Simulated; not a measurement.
# Run report: Ta₁₂H₁₂CN₁₆F₄, geometry relaxation (part 1 of 5)

Ta₁₂H₁₂CN₁₆F₄ (slab, 45 atoms in the cell), computed with DFT PBE+D3(BJ), scalar-relativistic, plane waves, PAW, no spin polarisation.

The structure derives from an entry of the Crystallography Open Database. The input holds or restrains some coordinates. Forces given for the steps count only the free coordinates. It belongs to a series of runs on one base structure; here: 1 CF4 a cell, tilted, over a bridge H-H site.

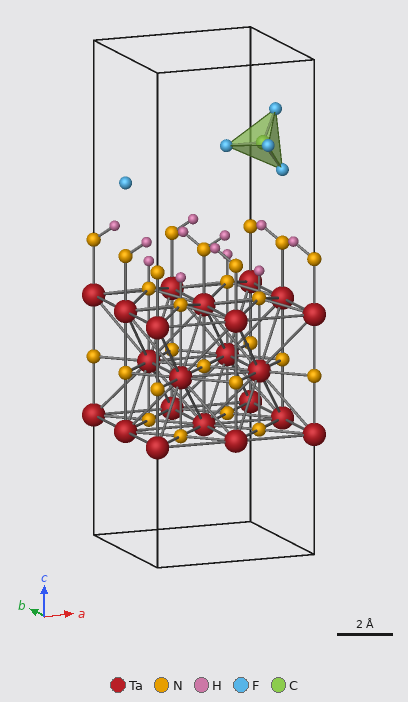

*The starting structure (polyhedral view of the cell of the calculation, with the vacuum cut short, seen slightly off an axis; polyhedra are completed across the faces of the cell). An atom can appear more than once, as a periodic image.*

### Input
```yaml
crystal:
  lattice:
    - [6.2014901219, 0.0, 0.0]
    - [0.0, 6.2014901219, 0.0]
    - [0.0, 0.0, 27.5353371166]
  atoms:
    - { symbol: Ta, position: [0.5, 0.5, 0.2905357565] }
    - { symbol: Ta, position: [0.5, 0.0, 0.2905357565] }
    - { symbol: Ta, position: [0.0, 0.5, 0.2905357565] }
    - { symbol: Ta, position: [0.0, 0.0, 0.2905357565] }
    - { symbol: "N", position: [0.25, 0.25, 0.2905357565] }
    - { symbol: "N", position: [0.25, 0.75, 0.2905357565] }
    - { symbol: "N", position: [0.75, 0.25, 0.2905357565] }
    - { symbol: "N", position: [0.75, 0.75, 0.2905357565] }
    - { symbol: Ta, position: [0.75, 0.75, 0.3701628136] }
    - { symbol: Ta, position: [0.75, 0.25, 0.3701628136] }
    - { symbol: Ta, position: [0.25, 0.75, 0.3701628136] }
    - { symbol: Ta, position: [0.25, 0.25, 0.3701628136] }
    - { symbol: "N", position: [0.5, 0.5, 0.3701628136] }
    - { symbol: "N", position: [0.5, 0.0, 0.3701628136] }
    - { symbol: "N", position: [0.0, 0.5, 0.3701628136] }
    - { symbol: "N", position: [0.0, 0.0, 0.3701628136] }
    - { symbol: Ta, position: [0.0, 0.0, 0.4537119818] }
    - { symbol: Ta, position: [0.0, 0.5, 0.4537119818] }
    - { symbol: Ta, position: [0.5, 0.0, 0.4537119818] }
    - { symbol: Ta, position: [0.5, 0.5, 0.4537119818] }
    - { symbol: "N", position: [0.75, 0.75, 0.4691734861] }
    - { symbol: "N", position: [0.75, 0.25, 0.4691734861] }
    - { symbol: "N", position: [0.25, 0.75, 0.4691734861] }
    - { symbol: "N", position: [0.25, 0.25, 0.4691734861] }
    - { symbol: "N", position: [0.0, 0.0, 0.5289742338] }
    - { symbol: "N", position: [0.0, 0.5, 0.5289742338] }
    - { symbol: "N", position: [0.5, 0.0, 0.5289742338] }
    - { symbol: "N", position: [0.5, 0.5, 0.5289742338] }
    - { symbol: H, position: [0.9051528567, 0.0947644319, 0.5503539777] }
    - { symbol: H, position: [0.9051528567, 0.5947644319, 0.5503539777] }
    - { symbol: H, position: [0.4051528567, 0.0947644319, 0.5503539777] }
    - { symbol: H, position: [0.4051528567, 0.5947644319, 0.5503539777] }
    - { symbol: H, position: [0.0948471433, 0.9052355681, 0.5503539777] }
    - { symbol: H, position: [0.0948471433, 0.4052355681, 0.5503539777] }
    - { symbol: H, position: [0.5948471433, 0.9052355681, 0.5503539777] }
    - { symbol: H, position: [0.5948471433, 0.4052355681, 0.5503539777] }
    - { symbol: H, position: [0.75, 0.75, 0.506502196] }
    - { symbol: H, position: [0.75, 0.25, 0.506502196] }
    - { symbol: H, position: [0.25, 0.75, 0.506502196] }
    - { symbol: H, position: [0.25, 0.25, 0.506502196] }
    - { symbol: F, position: [-0.3158606773, 0.6007752082, 0.6621521368] }
    - { symbol: C, position: [-0.1310731041, 0.4798512517, 0.6687472985] }
    - { symbol: F, position: [-0.0223748957, 0.5528134706, 0.709342407] }
    - { symbol: F, position: [-0.1860880918, 0.2657983381, 0.6750628195] }
    - { symbol: F, position: [0.0, 0.5, 0.6284354622] }
basis:
  ecutwfc: 420
kpoints:
  mp_grid: { grid: [3, 3, 1] }
hamiltonian:
  xc: pbe
  dispersion: d3bj
scf:
  occupations: { method: gaussian, width: 0.1 }
output:
  forces: true
  eigenvalues: true
relax:
  adjacent_minimum: "off"
  f_tol: 0.04
  max_steps: 100
  constraints: [{ sites: [0, 1, 2, 3, 4, 5, 6, 7, 8, 9, 10, 11, 12, 13, 14, 15] }]
efield:
  axis: 3
  dipole_correction: true
  ramp_width: 0.04
```

Hardware: 8 threads of Arm Neoverse V1, 24 GiB of memory available, shared host.

Launched with:
```bash
dft run input.yaml --threads 8 --pin off --max-ram 20480MiB --backend cpu --events-out ev --progress --plain --runs-dir out
```

### The program's output
```
Engine: dft, aarch64-unknown-linux-gnu
Pseudopotentials: kind: paw
Pseudopotential: Ta, paw, valence charge 13, recommended cutoff 420 eV (normal), Ta.paw
Pseudopotential: N, paw, valence charge 5, recommended cutoff 420 eV (normal), N.paw
Pseudopotential: H, paw, valence charge 1, recommended cutoff 420 eV (normal), H.paw
Pseudopotential: F, paw, valence charge 7, recommended cutoff 420 eV (normal), F.paw
Pseudopotential: C, paw, valence charge 4, recommended cutoff 420 eV (normal), C.paw
Functional definition: PBE
  parameter kappa = 0.804
  parameter beta = 0.06672455060314922
  exchange = pbe_x(kappa = kappa, mu = beta*pi^2/3)
  correlation = pbe_c(beta = beta)
Crystal: 45 atoms, lattice volume = 1058.967 Å³
Basis set: ecut = 420 eV, 20841 PW (Γ), exchange–correlation on 90×90×384 points (8 copies of the dense FFT grid, shifted against one another)
Bands: 185, of which v1, the nominal top of the filled ones, is band 140 counted from 1 (139 counted from 0)
Symmetry: 1 space group operations
Space group: P1 (ITA 1), of the structure as read, at distance tolerance 1.0e-4 Å
k-points: 5 of 9 (time reversal used)
Non-local potential: Ta, projectors of the file, l = 0: 3, l = 1: 2, l = 2: 2, l = 3: 1
Non-local potential: N, projectors of the file, l = 0: 2, l = 1: 2, l = 2: 1
Non-local potential: H, projectors of the file, l = 0: 2, l = 1: 1
Non-local potential: F, projectors of the file, l = 0: 2, l = 1: 2, l = 2: 1
Non-local potential: C, projectors of the file, l = 0: 2, l = 1: 2, l = 2: 1
PAW form: soft (Blöchl's): semilocal exchange-correlation on the pseudo side does not see the compensation charge
PAW one-centre angular grid: Ta, 590 points (default); XC on 64 Gauss nodes
PAW one-centre angular grid: N, 110 points (default); XC on 64 Gauss nodes
PAW one-centre angular grid: H, 110 points (default); XC on 64 Gauss nodes
PAW one-centre angular grid: F, 110 points (default); XC on 64 Gauss nodes
PAW one-centre angular grid: C, 110 points (default); XC on 64 Gauss nodes
Initial density: superposition of atomic densities (neutral atoms: chi_scale 0, normalization atom), corrected by the library's trained network
Initial wavefunctions: pseudopotential atomic-orbital guess
Functional: x = pbe(κ = 0.804, μ = 0.2195149727645171), c = pbe(β = 0.06672455060314922)
SCF iter   1: F=—  HF=-129030.536051 eV  |F-HF|=—  |Δ(HF+E_count)|=         —  Δρ=8.24e-3  dr2=6.22e0  ethr=1.77e-3  p=-0.018 e·Å  D=-3.07e-3 V/Å  ΔV_dip=0.08 eV  dr2_dipole=1.16e0  V_vac-E_F(+/−)=3.54/3.45 eV  ⟨swp⟩=7.6  Hψ=4397  notcnv=0  defer=16
efield: sawtooth ramp at fractional position 0.9799 (placed from the atoms, in the widest stretch of the axis that holds none; the zero of the levels goes with the place), width 0.0400; the density the first Hamiltonian is built on has a dipole p = -0.018 e·Å; the dipole correction subtracts the counter field D = -3.07e-3 V/Å, which shifts the + side's vacuum level by +0.08 eV against the − side's; the planar-averaged density in the ramp window peaks in size at 1.1e-5 e/Å³
preconditioner: auto → LDOS  [metal: Δε(μ)=0.091 eV  Ē_g=10.479 eV  σ=0.100 eV  W_gap=0.44  n_scr=174 (ndim 8)  ℏωp=15.1 eV  f_vac=0.579  D(μ)=10.89/eV (n_scr^D=46)  β→1.0]
SCF iter   2: F=—  HF=-129030.745701 eV  |F-HF|=—  |Δ(HF+E_count)|=   2.10e-1  Δρ=1.37e-2  dr2=1.50e1  ethr=1.77e-3  p=0.037 e·Å  D=6.30e-3 V/Å  ΔV_dip=-0.17 eV  dr2_dipole=5.01e0  V_vac-E_F(+/−)=3.48/3.66 eV  ⟨swp⟩=2.8  Hψ=1473  notcnv=0  defer=177  recentre
SCF iter   3: F=—  HF=-129030.136976 eV  |F-HF|=—  |Δ(HF+E_count)|=   6.09e-1  Δρ=3.66e-3  dr2=9.03e-1  ethr=1.77e-3  p=0.118 e·Å  D=2.02e-2 V/Å  ΔV_dip=-0.56 eV  dr2_dipole=1.31e-1  V_vac-E_F(+/−)=3.06/3.62 eV  ⟨swp⟩=2.0  Hψ=1383  notcnv=0  defer=55
SCF iter   4: F=—  HF=-129030.052079 eV  |F-HF|=—  |Δ(HF+E_count)|=   8.49e-2  Δρ=7.65e-4  dr2=2.43e-2  ethr=3.23e-4  p=0.183 e·Å  D=3.13e-2 V/Å  ΔV_dip=-0.86 eV  dr2_dipole=3.46e-3  V_vac-E_F(+/−)=2.88/3.74 eV  ⟨swp⟩=2.0  Hψ=1149  notcnv=0  defer=149
SCF iter   5: F=—  HF=-129030.052200 eV  |F-HF|=—  |Δ(HF+E_count)|=   1.21e-4  Δρ=5.19e-4  dr2=2.02e-2  ethr=8.69e-6  p=0.184 e·Å  D=3.15e-2 V/Å  ΔV_dip=-0.87 eV  dr2_dipole=9.33e-3  V_vac-E_F(+/−)=2.94/3.80 eV  ⟨swp⟩=2.0  Hψ=1190  notcnv=0  defer=149
SCF iter   6: F=—  HF=-129030.051135 eV  |F-HF|=—  |Δ(HF+E_count)|=   1.06e-3  Δρ=4.85e-4  dr2=5.73e-3  ethr=7.22e-6  p=0.202 e·Å  D=3.44e-2 V/Å  ΔV_dip=-0.95 eV  dr2_dipole=1.88e-3  V_vac-E_F(+/−)=2.88/3.83 eV  ⟨swp⟩=2.0  Hψ=1241  notcnv=0  defer=151
SCF iter   7: F=—  HF=-129030.050540 eV  |F-HF|=—  |Δ(HF+E_count)|=   5.95e-4  Δρ=1.66e-4  dr2=8.01e-4  ethr=2.05e-6  p=0.207 e·Å  D=3.54e-2 V/Å  ΔV_dip=-0.98 eV  dr2_dipole=2.52e-4  V_vac-E_F(+/−)=2.86/3.84 eV  ⟨swp⟩=2.0  Hψ=1343  notcnv=0  defer=155
SCF iter   8: F=—  HF=-129030.050462 eV  |F-HF|=—  |Δ(HF+E_count)|=   7.81e-5  Δρ=7.87e-5  dr2=7.57e-5  ethr=2.86e-7  p=0.210 e·Å  D=3.58e-2 V/Å  ΔV_dip=-0.99 eV  dr2_dipole=3.08e-7  V_vac-E_F(+/−)=2.86/3.85 eV  ⟨swp⟩=2.2  Hψ=1205  notcnv=0  defer=155
SCF iter   9: F=—  HF=-129030.050464 eV  |F-HF|=—  |Δ(HF+E_count)|=   1.51e-6  Δρ=3.83e-5  dr2=1.16e-4  ethr=1.43e-8  p=0.213 e·Å  D=3.64e-2 V/Å  ΔV_dip=-1.00 eV  dr2_dipole=3.76e-5  V_vac-E_F(+/−)=2.85/3.86 eV  ⟨swp⟩=20.6  Hψ=5497  notcnv=0
SCF iter  10: F=-129030.050454 eV  HF=-129030.050458 eV  |F-HF|=3.80e-6  |Δ(HF+E_count)|=   5.25e-6  Δρ=1.08e-5  dr2=5.51e-6  ethr=1.43e-8  p=0.212 e·Å  D=3.63e-2 V/Å  ΔV_dip=-1.00 eV  dr2_dipole=6.54e-7  V_vac-E_F(+/−)=2.86/3.86 eV  ⟨swp⟩=8.2  Hψ=3719  notcnv=0
SCF 1 converged in 10 iterations: F = -129030.050454 eV  dr2 = 5.51e-6
  greatest PAW one-centre occupation: 0.999 electrons in one spin orbital (limit 2), on the Ta atom at site 17 (counted from 0), in its partial waves of l = 0
relax step   1: F+E_penalty+E_count = -129030.05045449 eV  Δ(F+E_penalty+E_count) = +0.000e0 eV  max|allowed force component| = 1.936e0 eV/Å  Δτ_max = 0.0000 Å  (10 SCF iters, dr2 threshold 4.00e-5 eV, accepted)
Initial density: handed on by an earlier stage of this run
Initial wavefunctions: those handed on with the density
iter 1 solved again at ethr=1.43e-4 eV; its pass at ethr=3.10e-3 eV (dr2=4.02e-1 eV) is discarded
SCF iter   1: F=—  HF=-129030.234339 eV  |F-HF|=—  |Δ(HF+E_count)|=         —  Δρ=1.52e-2  dr2=4.11e-1  ethr=1.43e-4  p=0.212 e·Å  D=3.63e-2 V/Å  ΔV_dip=-1.00 eV  dr2_dipole=1.72e-4  V_vac-E_F(+/−)=2.86/3.86 eV  ⟨swp⟩=1.8  Hψ=3230  notcnv=0  defer=75
efield: sawtooth ramp at fractional position 0.9799 (handed on by an earlier solve), width 0.0400; the density the first Hamiltonian is built on has a dipole p = 0.212 e·Å; the dipole correction subtracts the counter field D = 3.63e-2 V/Å, which shifts the + side's vacuum level by -1.00 eV against the − side's; the planar-averaged density in the ramp window peaks in size at 2.8e-6 e/Å³
preconditioner: auto → LDOS  [metal: Δε(μ)=0.068 eV  Ē_g=10.436 eV  σ=0.100 eV  W_gap=0.36  n_scr=174 (ndim 8)  ℏωp=15.1 eV  f_vac=0.578  D(μ)=12.89/eV (n_scr^D=60)  β→1.0]
SCF iter   2: F=—  HF=-129030.340944 eV  |F-HF|=—  |Δ(HF+E_count)|=   1.07e-1  Δρ=6.73e-3  dr2=2.80e-1  ethr=1.43e-4  p=0.226 e·Å  D=3.86e-2 V/Å  ΔV_dip=-1.06 eV  dr2_dipole=1.66e-3  V_vac-E_F(+/−)=2.80/3.86 eV  ⟨swp⟩=3.0  Hψ=1309  notcnv=0  defer=75
SCF iter   3: F=—  HF=-129030.277685 eV  |F-HF|=—  |Δ(HF+E_count)|=   6.33e-2  Δρ=3.94e-3  dr2=1.02e-1  ethr=9.98e-5  p=0.179 e·Å  D=3.06e-2 V/Å  ΔV_dip=-0.84 eV  dr2_dipole=1.05e-3  V_vac-E_F(+/−)=3.02/3.86 eV  ⟨swp⟩=3.0  Hψ=1502  notcnv=0  defer=70
SCF iter   4: F=—  HF=-129030.248620 eV  |F-HF|=—  |Δ(HF+E_count)|=   2.91e-2  Δρ=8.13e-4  dr2=3.85e-3  ethr=3.66e-5  p=0.208 e·Å  D=3.56e-2 V/Å  ΔV_dip=-0.98 eV  dr2_dipole=4.46e-5  V_vac-E_F(+/−)=2.88/3.86 eV  ⟨swp⟩=3.0  Hψ=1044  notcnv=0  defer=70
SCF iter   5: F=—  HF=-129030.247772 eV  |F-HF|=—  |Δ(HF+E_count)|=   8.49e-4  Δρ=1.83e-4  dr2=1.87e-4  ethr=1.38e-6  p=0.213 e·Å  D=3.64e-2 V/Å  ΔV_dip=-1.00 eV  dr2_dipole=1.91e-7  V_vac-E_F(+/−)=2.86/3.86 eV  ⟨swp⟩=3.0  Hψ=1511  notcnv=0  defer=73
SCF iter   6: F=-129030.247724 eV  HF=-129030.247734 eV  |F-HF|=1.01e-5  |Δ(HF+E_count)|=   3.82e-5  Δρ=4.65e-5  dr2=1.52e-5  ethr=3.57e-8  p=0.213 e·Å  D=3.64e-2 V/Å  ΔV_dip=-1.00 eV  dr2_dipole=2.11e-7  V_vac-E_F(+/−)=2.86/3.86 eV  ⟨swp⟩=19.0  Hψ=5524  notcnv=0
SCF 2 converged in 6 iterations: F = -129030.247724 eV  dr2 = 1.52e-5
[... from here on the iterations of each SCF are left out, up to the last one ...]
relax step   2: F+E_penalty+E_count = -129030.24772354 eV  Δ(F+E_penalty+E_count) = -1.973e-1 eV  max|allowed force component| = 8.802e-1 eV/Å  Δτ_max = 0.1932 Å  (6 SCF iters, dr2 threshold 1.00e-4 eV, accepted)
[... from here on the SCF iterations and repeated set-up lines of each step are left out, up to the last step ...]
SCF 3 converged in 6 iterations: F = -129030.291988 eV  dr2 = 3.08e-6
relax step   3: F+E_penalty+E_count = -129030.29198822 eV  Δ(F+E_penalty+E_count) = -4.426e-2 eV  max|allowed force component| = 1.726e-1 eV/Å  Δτ_max = 0.1129 Å  (6 SCF iters, dr2 threshold 4.84e-5 eV, accepted)
SCF 4 converged in 7 iterations: F = -129030.353558 eV  dr2 = 1.57e-7
relax step   4: F+E_penalty+E_count = -129030.35355814 eV  Δ(F+E_penalty+E_count) = -6.157e-2 eV  max|allowed force component| = 4.369e-1 eV/Å  Δτ_max = 0.1422 Å  (7 SCF iters, dr2 threshold 1.86e-6 eV, accepted)
SCF 5 converged in 6 iterations: F = -129030.530642 eV  dr2 = 5.50e-6
relax step   5: F+E_penalty+E_count = -129030.53064226 eV  Δ(F+E_penalty+E_count) = -1.771e-1 eV  max|allowed force component| = 6.366e-1 eV/Å  Δτ_max = 0.2000 Å  (6 SCF iters, dr2 threshold 1.19e-5 eV, accepted)
SCF 6 converged in 6 iterations: F = -129030.545441 eV  dr2 = 1.49e-5
relax step   6: F+E_penalty+E_count = -129030.54544138 eV  Δ(F+E_penalty+E_count) = -1.480e-2 eV  max|allowed force component| = 4.573e-1 eV/Å  Δτ_max = 0.2000 Å  (6 SCF iters, dr2 threshold 1.00e-4 eV, accepted)
SCF 7 converged in 6 iterations: F = -129030.645722 eV  dr2 = 1.23e-5
relax step   7: F+E_penalty+E_count = -129030.64572189 eV  Δ(F+E_penalty+E_count) = -1.003e-1 eV  max|allowed force component| = 1.018e-1 eV/Å  Δτ_max = 0.2000 Å  (6 SCF iters, dr2 threshold 1.00e-4 eV, accepted)
SCF 8 converged in 10 iterations: F = -129030.695835 eV  dr2 = 1.18e-8
relax step   8: F+E_penalty+E_count = -129030.69583499 eV  Δ(F+E_penalty+E_count) = -5.011e-2 eV  max|allowed force component| = 1.723e-1 eV/Å  Δτ_max = 0.2000 Å  (10 SCF iters, accepted)
SCF 9 converged in 7 iterations: F = -129030.672761 eV  dr2 = 6.42e-7
relax step   9: F+E_penalty+E_count = -129030.67276054 eV  Δ(F+E_penalty+E_count) = +2.307e-2 eV  max|allowed force component| = 8.646e-1 eV/Å  Δτ_max = 0.1981 Å  (7 SCF iters, dr2 threshold 1.86e-6 eV, rejected (line search))
SCF 10 converged in 11 iterations: F = -129030.721925 eV  dr2 = 7.14e-10
relax step  10: F+E_penalty+E_count = -129030.72192548 eV  Δ(F+E_penalty+E_count) = -2.609e-2 eV  max|allowed force component| = 1.078e-1 eV/Å  Δτ_max = 0.0990 Å  (11 SCF iters, accepted)
SCF 11 converged in 7 iterations: F = -129030.744856 eV  dr2 = 7.01e-7
relax step  11: F+E_penalty+E_count = -129030.74485599 eV  Δ(F+E_penalty+E_count) = -2.293e-2 eV  max|allowed force component| = 2.119e-1 eV/Å  Δτ_max = 0.0967 Å  (7 SCF iters, dr2 threshold 4.55e-6 eV, accepted)
SCF 12 converged in 8 iterations: F = -129030.798331 eV  dr2 = 3.56e-6
relax step  12: F+E_penalty+E_count = -129030.79833076 eV  Δ(F+E_penalty+E_count) = -5.347e-2 eV  max|allowed force component| = 3.186e-1 eV/Å  Δτ_max = 0.1500 Å  (8 SCF iters, dr2 threshold 1.76e-5 eV, accepted)
SCF 13 converged in 8 iterations: F = -129030.860126 eV  dr2 = 3.03e-5
relax step  13: F+E_penalty+E_count = -129030.86012621 eV  Δ(F+E_penalty+E_count) = -6.180e-2 eV  max|allowed force component| = 7.968e-1 eV/Å  Δτ_max = 0.1962 Å  (8 SCF iters, dr2 threshold 1.00e-4 eV, accepted)
SCF 14 converged in 7 iterations: F = -129030.804438 eV  dr2 = 2.39e-5
relax step  14: F+E_penalty+E_count = -129030.80443841 eV  Δ(F+E_penalty+E_count) = +5.569e-2 eV  max|allowed force component| = 1.095e0 eV/Å  Δτ_max = 0.1948 Å  (7 SCF iters, dr2 threshold 1.00e-4 eV, rejected (line search))
SCF 15 converged in 10 iterations: F = -129030.981654 eV  dr2 = 8.34e-8
relax step  15: F+E_penalty+E_count = -129030.98165383 eV  Δ(F+E_penalty+E_count) = -1.215e-1 eV  max|allowed force component| = 2.651e-1 eV/Å  Δτ_max = 0.0949 Å  (10 SCF iters, accepted)
SCF 16 converged in 8 iterations: F = -129031.056738 eV  dr2 = 1.94e-6
relax step  16: F+E_penalty+E_count = -129031.05673759 eV  Δ(F+E_penalty+E_count) = -7.508e-2 eV  max|allowed force component| = 3.999e-1 eV/Å  Δτ_max = 0.1000 Å  (8 SCF iters, dr2 threshold 7.78e-6 eV, accepted)
SCF 17 converged in 7 iterations: F = -129031.152487 eV  dr2 = 1.12e-5
relax step  17: F+E_penalty+E_count = -129031.15248746 eV  Δ(F+E_penalty+E_count) = -9.575e-2 eV  max|allowed force component| = 3.375e-1 eV/Å  Δτ_max = 0.1439 Å  (7 SCF iters, dr2 threshold 1.77e-5 eV, accepted)
SCF 18 converged in 6 iterations: F = -129031.179208 eV  dr2 = 3.07e-5
relax step  18: F+E_penalty+E_count = -129031.17920782 eV  Δ(F+E_penalty+E_count) = -2.672e-2 eV  max|allowed force component| = 3.059e-1 eV/Å  Δτ_max = 0.1720 Å  (6 SCF iters, dr2 threshold 8.11e-5 eV, accepted)
SCF 19 converged in 6 iterations: F = -129031.188843 eV  dr2 = 5.23e-6
relax step  19: F+E_penalty+E_count = -129031.18884255 eV  Δ(F+E_penalty+E_count) = -9.635e-3 eV  max|allowed force component| = 1.614e-1 eV/Å  Δτ_max = 0.0795 Å  (6 SCF iters, dr2 threshold 6.67e-5 eV, accepted)
SCF 20 converged in 6 iterations: F = -129031.195913 eV  dr2 = 7.22e-6
relax step  20: F+E_penalty+E_count = -129031.19591260 eV  Δ(F+E_penalty+E_count) = -7.070e-3 eV  max|allowed force component| = 1.185e-1 eV/Å  Δτ_max = 0.0483 Å  (6 SCF iters, dr2 threshold 7.25e-6 eV, accepted)
SCF 21 converged in 6 iterations: F = -129031.197942 eV  dr2 = 1.04e-6
relax step  21: F+E_penalty+E_count = -129031.19794203 eV  Δ(F+E_penalty+E_count) = -2.029e-3 eV  max|allowed force component| = 8.334e-2 eV/Å  Δτ_max = 0.0399 Å  (6 SCF iters, dr2 threshold 3.91e-6 eV, accepted)
SCF 22 converged in 6 iterations: F = -129031.201000 eV  dr2 = 3.03e-6
relax step  22: F+E_penalty+E_count = -129031.20100011 eV  Δ(F+E_penalty+E_count) = -3.058e-3 eV  max|allowed force component| = 1.022e-1 eV/Å  Δτ_max = 0.0932 Å  (6 SCF iters, dr2 threshold 3.44e-6 eV, accepted)
SCF 23 converged in 7 iterations: F = -129031.202156 eV  dr2 = 1.83e-7
relax step  23: F+E_penalty+E_count = -129031.20215612 eV  Δ(F+E_penalty+E_count) = -1.156e-3 eV  max|allowed force component| = 3.156e-1 eV/Å  Δτ_max = 0.1361 Å  (7 SCF iters, dr2 threshold 5.17e-6 eV, accepted)
SCF 24 converged in 5 iterations: F = -129031.205008 eV  dr2 = 1.09e-6
relax step  24: F+E_penalty+E_count = -129031.20500753 eV  Δ(F+E_penalty+E_count) = -2.851e-3 eV  max|allowed force component| = 1.654e-1 eV/Å  Δτ_max = 0.0209 Å  (5 SCF iters, dr2 threshold 9.96e-5 eV, accepted)
SCF 25 converged in 8 iterations: F = -129031.207559 eV  dr2 = 3.12e-8
relax step  25: F+E_penalty+E_count = -129031.20755878 eV  Δ(F+E_penalty+E_count) = -2.551e-3 eV  max|allowed force component| = 2.731e-2 eV/Å  Δτ_max = 0.2000 Å  (8 SCF iters, dr2 threshold 7.51e-6 eV, accepted)
SCF 26 converged in 3 iterations: F = -129031.207559 eV  dr2 = 1.65e-8
relax step  26: F+E_penalty+E_count = -129031.20755880 eV  Δ(F+E_penalty+E_count) = -1.365e-8 eV  max|allowed force component| = 2.729e-2 eV/Å  Δτ_max = 0.0000 Å  (3 SCF iters, accepted)
SCF 27 converged in 8 iterations: F = -129031.202011 eV  dr2 = 2.29e-8
relax step  27: F+E_penalty+E_count = -129031.20201053 eV  Δ(F+E_penalty+E_count) = +5.548e-3 eV  max|allowed force component| = 3.519e-1 eV/Å  Δτ_max = 0.1986 Å  (8 SCF iters, rejected (line search))
SCF 28 converged in 8 iterations: F = -129031.207619 eV  dr2 = 1.18e-8
```

Cost: the PBE+D3(BJ) relaxation behind this (45 atoms in its input) took 14 min of wall time on 8 threads of Arm Neoverse V1. The machine was shared, and the program was a development build.
